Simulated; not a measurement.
# Charge states of Mg_i in AlP

A Mg interstitial, placed in a void of the lattice (Mg_i) in AlP (F4̄3m), in a supercell of 54 atoms. The total energies were computed with r²SCAN. Formation energies are given with chemical potentials of the pure elements. The solid line is the lowest formation energy, dotted lines continue each charge state, and the slope is the charge.

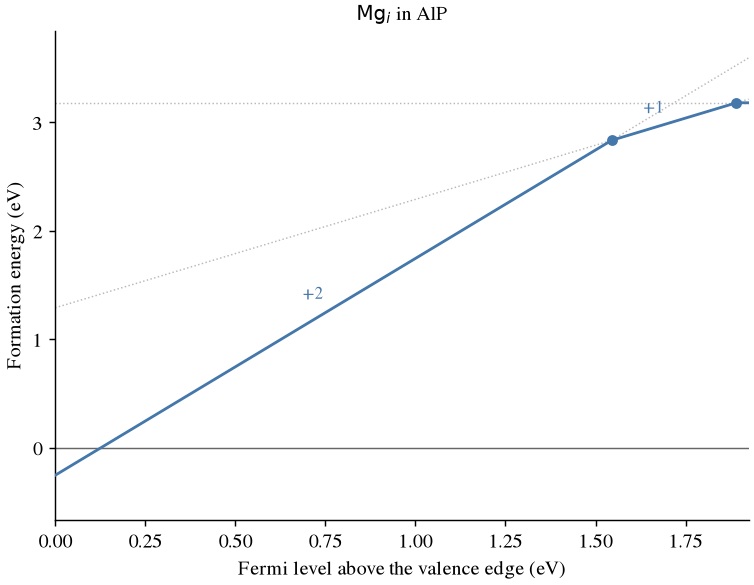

As the Fermi level rises through the gap, the lowest state goes +2 → +1 → 0. The transition levels are ε(+2/+1) = 1.54 eV and ε(+1/0) = 1.89 eV, counted from the valence edge. ε(+1/0) lies so close to a band edge that a cell of 54 atoms can't tell it from a shallow level. The formation energy is negative below about 0.1 eV; the crystal would take up the defect until the Fermi level leaves that range.

Charge states from +2 to 0 were run. Only this site was run; in some charge states another one may be lower. The corrections for finite cell size reach 1.08 eV. The gap is 1.92 eV in r²SCAN, as a rule still less than the measured one. Mg is taken from the pure element. If one of its compounds is more stable under these conditions, the defect costs more, by the same amount in every charge state.

Wall times in the study that this comes from, which may hold more runs than are used here, all on 4 threads of Intel Xeon Platinum 8488C (Sapphire Rapids), shared host:

| run | level | formula | atoms | charge | k-mesh | cutoff | runs | wall time |
| --- | --- | --- | --- | --- | --- | --- | --- | --- |
| relaxation of atoms | r2SCAN | MgAl27P27 | 55 | 0 | 2×2×2 | 500 eV | 1 | 2.4 min |
| relaxation of atoms | r2SCAN, spin-polarised | MgAl27P27 | 55 | +1 | 2×2×2 | 500 eV | 1 | 4.8 min |
| relaxation of atoms | r2SCAN | MgAl27P27 | 55 | +2 | 2×2×2 | 500 eV | 1 | 2.1 min |
| relaxation of atoms | r2SCAN, spin-polarised | MgAl27P27 | 55 | 0 | 2×2×2 | 500 eV | 1 | 7.7 min |
| relaxation of atoms | r2SCAN | AlP | 2 | 0 | 6×6×6 | 500 eV | 1 | 1.6 s |
| SCF, from a saved state | r2SCAN | MgAl27P27 | 55 | 0 | 2×2×2 | 500 eV | 3 | 28 to 45 s each |
| SCF and fields at the nuclei, from a saved state | r2SCAN, spin-polarised | MgAl27P27 | 55 | +1 | 2×2×2 | 500 eV | 1 | 54 s |
| SCF, from a saved state | r2SCAN | MgAl27P27 | 55 | +2 | 2×2×2 | 500 eV | 1 | 29 s |
| SCF and fields at the nuclei, from a saved state | r2SCAN, spin-polarised | MgAl27P27 | 55 | 0 | 2×2×2 | 500 eV | 1 | 64 s |
| SCF and bands | r2SCAN | AlP | 2 | 0 | 6×6×6 | 500 eV | 1 | 2 s |
| place-levels (post-processing) | r2SCAN | MgAl27P27 | 55 | 0 | – | – | 1 | 0.39 s |

Each time is that of one step. Some steps read the files of earlier runs, which need not all be listed here.
